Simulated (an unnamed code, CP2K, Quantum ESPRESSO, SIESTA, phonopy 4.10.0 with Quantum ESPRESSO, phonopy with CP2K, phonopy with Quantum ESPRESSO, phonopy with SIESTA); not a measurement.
# ZrB2 (P6/mmm): phonons from several programs

How far do programs and bases agree on the phonons of ZrB2 (P6/mmm)?

Main program and level: Quantum ESPRESSO 7.5; DFT LDA, plane waves, GBRV ultrasoft pseudopotentials (first level).

## (1) The structure

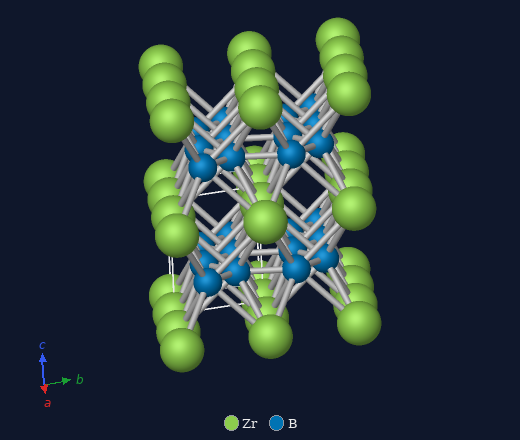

The cell as given, from a free direction (zirconium green, boron blue). 3×2×2 cells are drawn. Some periodic images of atoms are drawn too.

## (2) A probe with smearing

A cheap run with smearing and empty bands tells whether the crystal has a gap, which sets the smearing width and the k meshes later on.

This step: DFT LDA, scalar-relativistic, plane waves, PAW; PAW set soft_1 (unnamed code).

The input, input.yaml:

```yaml
crystal:
  lattice:
    - [3.17, 0.0, 0.0]
    - [-1.585, 2.74530053, 0.0]
    - [0.0, 0.0, 3.533]
  atoms:
    - { symbol: Zr, position: [0.0, 0.0, 0.0] }
    - { symbol: B, position: [0.3333333333, 0.6666666667, 0.5] }
    - { symbol: B, position: [0.6666666667, 0.3333333333, 0.5] }
kpoints:
  mp_grid: { grid: [6, 6, 6] }
hamiltonian:
  xc: lda
  pseudopotentials: { kind: paw, paw: { folder: soft_1 }, xc_functional: pbe }
scf:
  occupations: { method: gaussian, width: 0.1 }
output:
  forces: true
  stress: true
  eigenvalues: true
```

Launch:

```bash
$ dft run input.yaml --threads 4 --pin off --max-ram 17408MiB --backend cpu --events-out ev --progress --plain --runs-dir out
```

Numbers of over 12 decimals in the logs are rounded to 6 here.

What it wrote:

```text
Engine: dft, aarch64-unknown-linux-gnu
Pseudopotentials: kind: paw
Pseudopotential: Zr, paw, valence charge 12, recommended cutoff 420 eV (normal), soft_1/Zr.paw
Pseudopotential: B, paw, valence charge 3, recommended cutoff 420 eV (normal), soft_1/B.paw
Functional definition: SPW92
  exchange = slater_x
  correlation = pw_c
Crystal: 3 atoms, lattice volume = 30.746 Å³
Basis set: ecut = 420 eV, 575 PW (Γ)
Bands: 13, of which v1, the nominal top of the filled ones, is band 9 counted from 1 (8 counted from 0)
Symmetry: 24 space group operations
Space group: P6/mmm (ITA 191), of the structure as read, at distance tolerance 3.1e-5 Å
k-points: 28 of 216
Non-local potential: Zr, projectors of the file, l = 0: 3, l = 1: 2, l = 2: 2, l = 3: 1
Non-local potential: B, projectors of the file, l = 0: 2, l = 1: 2, l = 2: 1
PAW form: soft (Blöchl's): semilocal exchange-correlation on the pseudo side does not see the compensation charge
[...]
E_core_change = 0.462069  (= ΣΔE_core)
  E_smearing   = -0.005123  (= −TS)
  E_closure    = 0.000000  (closes the sum)
  Σ components = -4380.212743   (vs F -4380.212743, Δ=0.00e0)
--- Forces (eV/Å), atoms counted from 1 ---
  atom   1  Zr    -0.00000000     0.00000000     0.00000000
  atom   2  B      0.00000000     0.00000000     0.00000000
  atom   3  B      0.00000000     0.00000000     0.00000000
  max |Σ_I F_I| component: 3.94e-31 eV/Å
--- Stress (GPa, compression-positive) ---
       -8.113585       0.000000       0.000000
        0.000000      -8.113585       0.000000
        0.000000       0.000000      -9.388826
  P = ⅓ Tr σ = -8.5387 GPa (-85.387 kbar)
--- Band table (eV; the first three rows and the last of 28) ---
  k-point 0: bands = [... 5 lower, 12.8680, 12.8680, 12.9031, 13.1859, 18.8614, 18.8614, 19.6433, 19.6433]
  k-point 1: bands = [... 5 lower, 11.2531, 13.1266, 13.1266, 14.7215, 17.4901, 17.4901, 18.8672, 18.8672]
  k-point 2: bands = [... 5 lower, 9.4967, 13.8505, 13.8505, 16.2393, 16.2393, 16.3637, 17.3036, 17.3036]
  k-point 27: bands = [... 5 lower, 6.8601, 10.6021, 12.8570, 12.8570, 19.5358, 21.5383, 21.5383, 22.0527]
[key lines of the parts left out:]
SCF converged after 7 iterations
Free energy (F): -4380.212743 eV
Fermi energy:    15.110951 eV
```

Wall time 0.95 s (4 threads of Arm Neoverse V1, shared host); peak memory 0.27 GiB; 1.6 s of CPU time.

Numbers from this step:

| Item | Value |
| --- | --- |
| pressure | -8.539 GPa |
| volume per atom | 10.25 Å³ |
| gap on the k-mesh | 0 eV |

No gap opens on this mesh, so smearing is kept; the start stands at -8.5 GPa.

## (3) Relaxing the cell, Quantum ESPRESSO LDA

A level has its own equilibrium cell, which is sought here; levels that aren't relaxed below take the first one's cell. Plane waves with GBRV ultrasoft potentials: the basis doesn't move with the atoms and converges with the cutoff.

This step: DFT LDA, plane waves, GBRV ultrasoft pseudopotentials (Quantum ESPRESSO 7.5).

The input, relax.py:

```python
import os
import numpy as np
from ase.io import read, write
from ase.calculators.espresso import Espresso, EspressoProfile
from ase.constraints import FixSymmetry
from ase.optimize import BFGS
from ase.filters import FrechetCellFilter

def calculator(label):
    return Espresso(profile=EspressoProfile(command='mpirun -n 4 pw.x -nk 4', pseudo_dir=os.path.abspath('pseudo')), directory=label,
                    pseudopotentials={'Zr': 'Zr.upf', 'B': 'B.upf'}, kpts=(16, 16, 12),
                    input_data=dict(ecutwfc=54.0, ecutrho=324.0, occupations='smearing', smearing='fd', degauss=0.00735, conv_thr=1e-10,
                                    mixing_beta=0.7, electron_maxstep=200, tprnfor=True, tstress=True))

atoms = read('POSCAR')
atoms.set_constraint(FixSymmetry(atoms, symprec=1e-3))
atoms.calc = calculator('relax')
opt = BFGS(FrechetCellFilter(atoms), trajectory='relax.traj')
if not opt.run(fmax=0.002, steps=80):
    raise RuntimeError('relaxation not converged')
print('cell', atoms.cell.cellpar().round(4), 'volume per atom', round(atoms.get_volume() / len(atoms), 4))
```

The input, POSCAR:

```
Zr B 
 1.0000000000000000
     3.1699999999999999    0.0000000000000000    0.0000000000000000
    -1.5850000000000000    2.7453005300000002    0.0000000000000000
     0.0000000000000000    0.0000000000000000    3.5329999999999999
 Zr  B  
   1   2
Direct
  0.0000000000000000  0.0000000000000000  0.0000000000000000
  0.3333333333000000  0.6666666667000001  0.5000000000000000
  0.6666666667000000  0.3333333333000000  0.5000000000000000
```

Launch:

```bash
$ python relax.py
```

What it wrote:

```text
[clock times left out]
Step          Energy          fmax
BFGS:    0    -1527.936806        0.547840
BFGS:    1    -1527.947946        0.426073
BFGS:    2    -1527.964862        0.026483
BFGS:    3    -1527.964911        0.020710
BFGS:    4    -1527.964924        0.020186
BFGS:    5    -1527.964954        0.009180
BFGS:    6    -1527.964955        0.002408
BFGS:    7    -1527.964953        0.000273
cell [  3.1348   3.1348   3.4885  90.      90.     120.    ] volume per atom 9.8965
```

Hardware: 4 MPI ranks.

Relaxation path:

```csv
step,energy less that of the first step (eV),volume (Å³)
1,0.0000,30.75
2,-0.0111,30.51
3,-0.0281,29.66
4,-0.0281,29.69
5,-0.0281,29.70
6,-0.0281,29.70
7,-0.0281,29.69
8,-0.0281,29.69
```

| conventional cell, symmetrised | before | after | change |
| --- | --- | --- | --- |
| a (Å) | 3.170 | 3.135 | -1.1 % |
| b (Å) | 3.170 | 3.135 | -1.1 % |
| c (Å) | 3.533 | 3.489 | -1.3 % |
| volume (Å³/atom) | 10.25 | 9.90 | -3.4 % |

The relaxed structure:

```cif
data_structure
_symmetry_space_group_name_H-M 'P 1'
_symmetry_Int_Tables_number 1
_cell_length_a 3.1348
_cell_length_b 3.1348
_cell_length_c 3.4885
_cell_angle_alpha 90.000
_cell_angle_beta 90.000
_cell_angle_gamma 120.000
_cell_volume 29.69
loop_
_atom_site_label
_atom_site_type_symbol
_atom_site_fract_x
_atom_site_fract_y
_atom_site_fract_z
_atom_site_occupancy
Zr1 Zr 0.00000 0.00000 0.00000 1
B2 B 0.33333 0.66667 0.50000 1
B3 B 0.66667 0.33333 0.50000 1
```

Worked out from the results:

* volume per atom: 9.897 Å³

The cutoff is raised for this step, since the stress converges more slowly than the forces and a low one would shrink the cell.

## (4) Forces on displaced supercells, Quantum ESPRESSO LDA (own cell)

Moving one atom of a 2×2×2 supercell by 0.02 Å and reading all forces gives a row of force constants; symmetry keeps the number of cells small.

The input, forces.py:

```python
import os
import numpy as np
from ase.io import read, write
from ase.calculators.espresso import Espresso, EspressoProfile
from glob import glob

def calculator(label):
    return Espresso(profile=EspressoProfile(command='mpirun -n 4 pw.x -nk 4', pseudo_dir=os.path.abspath('pseudo')), directory=label,
                    pseudopotentials={'Zr': 'Zr.upf', 'B': 'B.upf'}, kpts=(7, 7, 5),
                    input_data=dict(ecutwfc=40.0, ecutrho=240.0, occupations='smearing', smearing='fd', degauss=0.00735, conv_thr=1e-10,
                                    mixing_beta=0.7, electron_maxstep=200, tprnfor=True, tstress=False))

forces = []
for name in sorted(glob('POSCAR-*')):
    atoms = read(name, format='vasp')
    atoms.calc = calculator(name.replace('POSCAR', 'disp'))
    forces.append(atoms.get_forces())
    print(name, 'energy', round(atoms.get_potential_energy(), 6), 'eV  largest force', round(float(abs(forces[-1]).max()), 5), 'eV/A', flush=True)
np.save('forces.npy', np.array(forces))
```

The input, POSCAR:

```
Zr B 
 1.0000000000000000
     3.1348364236089177    0.0000000000000000    0.0000000000000000
    -1.5674182118044588    2.7148479795540785    0.0000000000000000
     0.0000000000000000    0.0000000000000000    3.4885393999999996
 Zr  B  
   1   2
Direct
  0.0000000000000000  0.0000000000000000  0.0000000000000000
  0.3333333333333334  0.6666666666666667  0.5000000000000000
  0.6666666666666666  0.3333333333333334  0.5000000000000000
```

The input, displace.py:

```python
import phonopy
from phonopy.interface.calculator import read_crystal_structure, write_supercells_with_displacements

cell, info = read_crystal_structure('POSCAR', interface_mode='vasp')
ph = phonopy.Phonopy(cell, supercell_matrix=[2, 2, 2], primitive_matrix='P')
ph.generate_displacements(distance=0.02)
write_supercells_with_displacements('vasp', ph.supercell, ph.supercells_with_displacements)
ph.save('phonopy_disp.yaml')
print(len(ph.supercells_with_displacements), 'displaced supercells of', len(ph.supercell), 'atoms')
```

Launch:

```bash
$ python displace.py
$ python forces.py
```

What it wrote:

```text
POSCAR-001 energy -12223.680656 eV  largest force 0.29983 eV/A
POSCAR-002 energy -12223.681885 eV  largest force 0.23841 eV/A
```

The largest force components lie between 0.24 and 0.30 eV/Å. The forces are taken at 40 Ry, well under the cutoff of the relaxation, so they carry a larger basis error.

## (5) Force constants by phonopy, Quantum ESPRESSO LDA (own cell)

Forces over shifts give the constants, symmetry fills in the rest, and the drift of the forces is removed so that the acoustic modes vanish at Γ. Only wavevectors that fit the supercell are exact.

The input, phonons.py:

```python
import numpy as np
import phonopy

ph = phonopy.load('phonopy_disp.yaml', produce_fc=False, is_nac=False)
f = np.load('forces.npy')
ph.forces = f - f.mean(axis=1, keepdims=True)
ph.produce_force_constants()
ph.symmetrize_force_constants()
ph.run_mesh([2, 2, 2], is_gamma_center=True)
for q, w, x in zip(ph.mesh.qpoints, ph.mesh.weights, ph.mesh.frequencies):
    print('q', np.round(q, 4), 'weight', w, 'THz', np.round(x, 3))
ph.run_mesh([15, 15, 15], is_gamma_center=True)
ph.run_thermal_properties(temperatures=[100, 300], cutoff_frequency=0.05)
for t, F, S, C in zip(*ph.thermal_properties.thermal_properties):
    print(f'T {t:.0f} K  F {F:.3f} kJ/mol  S {S:.3f} J/K/mol  Cv {C:.3f} J/K/mol')
```

Launch:

```bash
$ python phonons.py
```

What it wrote:

```text
q [0. 0. 0.] weight 1 THz [ 0.     0.     0.    14.02  14.02  14.656 17.352 23.896 23.896]
q [-0.5  0.   0. ] weight 3 THz [ 7.022  7.249  9.011 15.773 16.324 16.536 21.539 21.611 22.255]
q [ 0.   0.  -0.5] weight 1 THz [ 6.565  6.565  7.451 12.571 12.571 15.362 19.062 24.05  24.05 ]
q [-0.5  0.  -0.5] weight 3 THz [ 7.025  7.759  8.132 15.664 16.693 18.335 20.69  21.995 22.377]
T 100 K  F 26.718 kJ/mol  S 4.375 J/K/mol  Cv 11.265 J/K/mol
T 300 K  F 22.948 kJ/mol  S 34.602 J/K/mol  Cv 47.195 J/K/mol
```

Numbers from this step:

```
share of modes beyond 3i cm⁻¹ on the dense interpolated mesh       : 0
lowest frequency on the path                                       : 0 cm⁻¹
highest optical zone-centre mode (no LO-TO term)                   : 797.1 cm⁻¹
lowest optical zone-centre mode                                    : 467.6 cm⁻¹
lowest mode on the q mesh (acoustic ones at the zone centre apart) : 219.0 cm⁻¹
```

No LO-TO term; unit eigenvectors of the mass-weighted matrix. Modes at Γ, with each element's share of the kinetic energy:

| mode | frequency (cm⁻¹) | Zr % | B % |
| --- | --- | --- | --- |
| 1 | 0.0 | 81 | 19 |
| 2 | 0.0 | 81 | 19 |
| 3 | 0.0 | 81 | 19 |
| 4 | 467.6 | 19 | 81 |
| 5 | 467.6 | 19 | 81 |
| 6 | 488.9 | 19 | 81 |
| 7 | 578.8 | 0 | 100 |
| 8 | 797.1 | 0 | 100 |
| 9 | 797.1 | 0 | 100 |

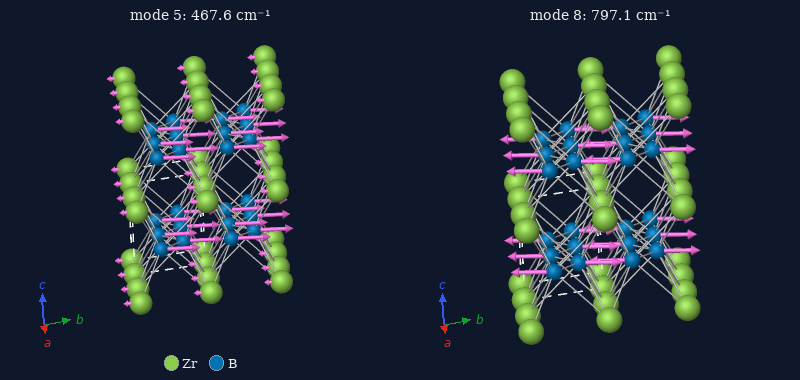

Displacement patterns of modes 5 and 8 at Γ; arrows are exaggerated. 3×2×2 cells are drawn. Some periodic images of atoms are drawn too.

Frequencies (cm⁻¹) at each irreducible wavevector; negative means imaginary. Frequencies by wavevector:

```
q (fractions)  star  mode 1  mode 2  mode 3  mode 4  mode 5  mode 6  mode 7  mode 8  mode 9
        0 0 0     1       0       0       0   467.6   467.6   488.9   578.8   797.1   797.1
     -0.5 0 0     3   234.2   241.8   300.6   526.1   544.5   551.6   718.5   720.9   742.3
     0 0 -0.5     1     219     219   248.6   419.3   419.3   512.4   635.9   802.2   802.2
  -0.5 0 -0.5     3   234.3   258.8   271.2   522.5   556.8   611.6   690.2   733.7   746.4
```

Phonopy, no LO-TO term. The phonon branches at the labelled points (cm⁻¹):

```csv
point,branch 1,branch 2,branch 3,branch 4,branch 5,branch 6,branch 7,branch 8,branch 9
Γ,0,0,0,468,468,489,579,797,797
M,234,242,301,526,544,552,718,721,742
K,253,276,276,550,550,628,689,689,741
Γ,0,0,0,468,468,489,579,797,797
A,219,219,248,419,419,512,636,802,802
L,234,259,271,522,557,612,690,734,746
H,235,271,271,585,585,620,683,683,744
A,219,219,248,419,419,512,636,802,802
jump to L,234,259,271,522,557,612,690,734,746
M,234,242,301,526,544,552,718,721,742
jump to H,235,271,271,585,585,620,683,683,744
K,253,276,276,550,550,628,689,689,741
```

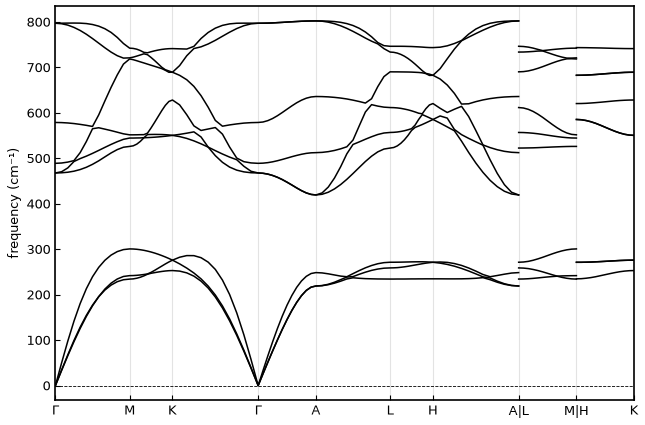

Phonon branches along the path.

The phonon density of states has structure finer than the step of the table below, so its rows give means over 50 cm⁻¹, whole bins alone (the curve runs from -10 to 836 cm⁻¹). Peaks (cm⁻¹: height): B 554.2: 0.0316, 687.2: 0.00944, 745.8: 0.0327, 793.7: 0.0247; Zr 234.8: 0.0506.

Phonopy on the run's constants, 21x21x17 mesh, Gaussian sigma 6.0 cm-1. The phonon density of states by wavenumber; means over each step; values in 1/cm⁻¹/cell:

| wavenumber (cm⁻¹) | B | Zr |
| --- | --- | --- |
| 50 | 4.5e-5 | 2.0e-4 |
| 100 | 1.6e-4 | 8.7e-4 |
| 150 | 3.6e-4 | 0.00271 |
| 200 | 6.4e-4 | 0.0112 |
| 250 | 4.9e-4 | 0.0357 |
| 300 | 7.6e-5 | 0.00759 |
| 350 | 0 | 0 |
| 400 | 1.3e-4 | 2.1e-6 |
| 450 | 0.00432 | 3.2e-4 |
| 500 | 0.0152 | 7.9e-4 |
| 550 | 0.0281 | 4.3e-4 |
| 600 | 0.0187 | 7.6e-5 |
| 650 | 0.00709 | 3.3e-5 |
| 700 | 0.00788 | 3.7e-5 |
| 750 | 0.0237 | 7.2e-5 |
| 800 | 0.0131 | 1.4e-5 |

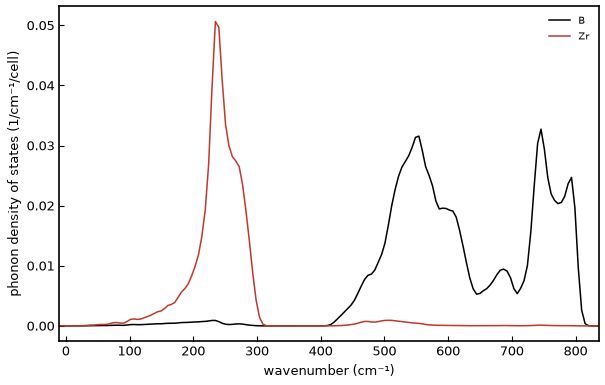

Phonon density of states against wavenumber.

The lowest mode on the 2×2×2 mesh, acoustic ones at Γ apart, lies at 219 cm⁻¹.

## (6) Relaxing the cell, SIESTA LDA SZP

A level has its own equilibrium cell, which is sought here; levels that aren't relaxed below take the first one's cell. Strictly confined atomic orbitals (SZP) keep the basis small; forces then carry an error of the basis and a ripple from the real-space grid.

This step: DFT LDA, numerical atomic orbitals (SZP), PseudoDojo norm-conserving pseudopotentials converted to PSML (SIESTA 5.4.2).

The input, relax.py:

```python
import os
import numpy as np
from ase.io import read, write
from ase.units import Rydberg
from ase.calculators.siesta import Siesta
from ase.calculators.siesta.parameters import Species
from ase.constraints import FixSymmetry
from ase.optimize import BFGS
from ase.filters import FrechetCellFilter

def calculator(label):
    return Siesta(label='siesta', directory=label, command='mpirun -n 4 siesta < PREFIX.fdf > PREFIX.out', xc='PW92', basis_set='SZP',
                  energy_shift=0.005 * Rydberg, mesh_cutoff=800 * Rydberg, spin='non-polarized', pseudo_path=os.path.abspath('pseudo'), symlink_pseudos=True,
                  species=[Species(symbol=e, basis_set='SZP', pseudopotential=e + '.psml') for e in ['Zr', 'B']],
                  fdf_arguments={'kgrid.MonkhorstPack': ['16 0 0 0.0', '0 16 0 0.0', '0 0 12 0.0'], 'SCF.DM.Tolerance': 1e-6, 'MaxSCFIterations': 200, 'SCF.MustConverge': True,
                                 'ElectronicTemperature': '0.1 eV', 'SCF.Mixer.Weight': 0.2, 'SCF.Mixer.History': 8, 'Diag.ParallelOverK': True,
                                 'Grid.CellSampling': ['0.5 0.5 0.0', '0.5 0.0 0.5', '0.0 0.5 0.5']})

atoms = read('POSCAR')
atoms.set_constraint(FixSymmetry(atoms, symprec=1e-3))
atoms.calc = calculator('relax')
opt = BFGS(FrechetCellFilter(atoms), trajectory='relax.traj')
if not opt.run(fmax=0.002, steps=80):
    raise RuntimeError('relaxation not converged')
print('cell', atoms.cell.cellpar().round(4), 'volume per atom', round(atoms.get_volume() / len(atoms), 4))
```

POSCAR is that of step 4.

Launch:

```bash
$ python relax.py
```

What it wrote:

```text
[clock times left out]
Step          Energy          fmax
BFGS:    0    -1542.256599        0.429794
BFGS:    1    -1542.261410        0.338479
BFGS:    2    -1542.269270        0.105989
BFGS:    3    -1542.269452        0.099124
BFGS:    4    -1542.269982        0.037744
BFGS:    5    -1542.270055        0.009729
BFGS:    6    -1542.270064        0.001291
cell [  3.1692   3.1692   3.4784  90.      90.     120.    ] volume per atom 10.0849
```

Hardware: 4 MPI ranks.

The steps of the relaxation:

```
step  energy less that of the first step (eV)  largest force (eV/Å)  volume (Å³)
   1                                   0.0000                0.0002        29.69
   2                                  -0.0048                0.0001        29.83
   3                                  -0.0127                0.0003        30.30
   4                                  -0.0129                0.0003        30.31
   5                                  -0.0134                0.0002        30.30
   6                                  -0.0135                0.0002        30.27
   7                                  -0.0135                0.0002        30.25
```

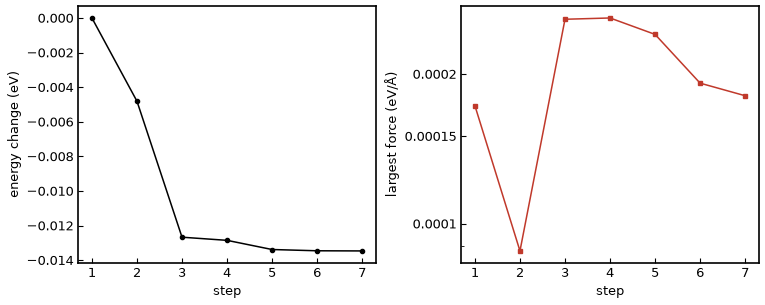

Energy and largest force along the relaxation.

| conventional cell, symmetrised | before | after | change |
| --- | --- | --- | --- |
| a (Å) | 3.135 | 3.169 | +1.1 % |
| b (Å) | 3.135 | 3.169 | +1.1 % |
| c (Å) | 3.489 | 3.478 | -0.3 % |
| volume (Å³/atom) | 9.90 | 10.08 | +1.9 % |

Final coordinates:

```cif
data_structure
_symmetry_space_group_name_H-M 'P 1'
_symmetry_Int_Tables_number 1
_cell_length_a 3.1692
_cell_length_b 3.1692
_cell_length_c 3.4784
_cell_angle_alpha 90.000
_cell_angle_beta 90.000
_cell_angle_gamma 120.000
_cell_volume 30.25
loop_
_atom_site_label
_atom_site_type_symbol
_atom_site_fract_x
_atom_site_fract_y
_atom_site_fract_z
_atom_site_occupancy
Zr1 Zr 0.00000 0.00000 0.00000 1
B2 B 0.33333 0.66667 0.50000 1
B3 B 0.66667 0.33333 0.50000 1
```

Numbers from this step:

```yaml
volume_per_atom: 10.08 Å³
```

Its volume is 1.9 % above that of the first level.

## (7) Displaced cells, SIESTA LDA SZP (own cell)

The input, forces.py:

```python
import os
import numpy as np
from ase.io import read, write
from ase.units import Rydberg
from ase.calculators.siesta import Siesta
from ase.calculators.siesta.parameters import Species
from glob import glob

def calculator(label):
    return Siesta(label='siesta', directory=label, command='mpirun -n 4 siesta < PREFIX.fdf > PREFIX.out', xc='PW92', basis_set='SZP',
                  energy_shift=0.005 * Rydberg, mesh_cutoff=800 * Rydberg, spin='non-polarized', pseudo_path=os.path.abspath('pseudo'), symlink_pseudos=True,
                  species=[Species(symbol=e, basis_set='SZP', pseudopotential=e + '.psml') for e in ['Zr', 'B']],
                  fdf_arguments={'kgrid.MonkhorstPack': ['7 0 0 0.0', '0 7 0 0.0', '0 0 5 0.0'], 'SCF.DM.Tolerance': 1e-6, 'MaxSCFIterations': 200, 'SCF.MustConverge': True,
                                 'ElectronicTemperature': '0.1 eV', 'SCF.Mixer.Weight': 0.2, 'SCF.Mixer.History': 8, 'Diag.ParallelOverK': True,
                                 'Grid.CellSampling': ['0.5 0.5 0.0', '0.5 0.0 0.5', '0.0 0.5 0.5']})

forces = []
for name in sorted(glob('POSCAR-*')):
    atoms = read(name, format='vasp')
    atoms.calc = calculator(name.replace('POSCAR', 'disp'))
    forces.append(atoms.get_forces())
    print(name, 'energy', round(atoms.get_potential_energy(), 6), 'eV  largest force', round(float(abs(forces[-1]).max()), 5), 'eV/A', flush=True)
np.save('forces.npy', np.array(forces))
```

The input, POSCAR:

```
Zr B 
 1.0000000000000000
     3.1691599603605796    0.0000000000000000    0.0000000000000000
    -1.5845799801802900    2.7445730343287460    0.0000000000000000
     0.0000000000000000    0.0000000000000000    3.4783555000000010
 Zr  B  
   1   2
Direct
  0.0000000000000000  0.0000000000000000  0.0000000000000000
  0.3333333333333333  0.6666666666666666  0.5000000000000000
  0.6666666666666666  0.3333333333333333  0.5000000000000000
```

displace.py is that of step 4.

Launch:

```bash
$ python displace.py
$ python forces.py
```

What it wrote:

```text
POSCAR-001 energy -12338.081187 eV  largest force 0.32028 eV/A
POSCAR-002 energy -12338.082586 eV  largest force 0.25162 eV/A
```

Worked out from the results:

| Property | Result |
| --- | --- |
| net force left over, by displaced cell | 3.70e-4, 1.20e-4 eV/Å |

The largest force components lie between 0.25 and 0.32 eV/Å.

[end of part 1 of 2]

[Host names and launcher messages were left out of these logs when they were recorded.]

[Logs are printed without paths, hosts, clocks, repeated set-up lines and the standing remarks that a program may print on its own settings, such as how far it seeks lower states.]

[Hosts, paths, dates, database ids (printed as entryN), source tags and the programs' standing remarks are cut or masked in the printed files.]
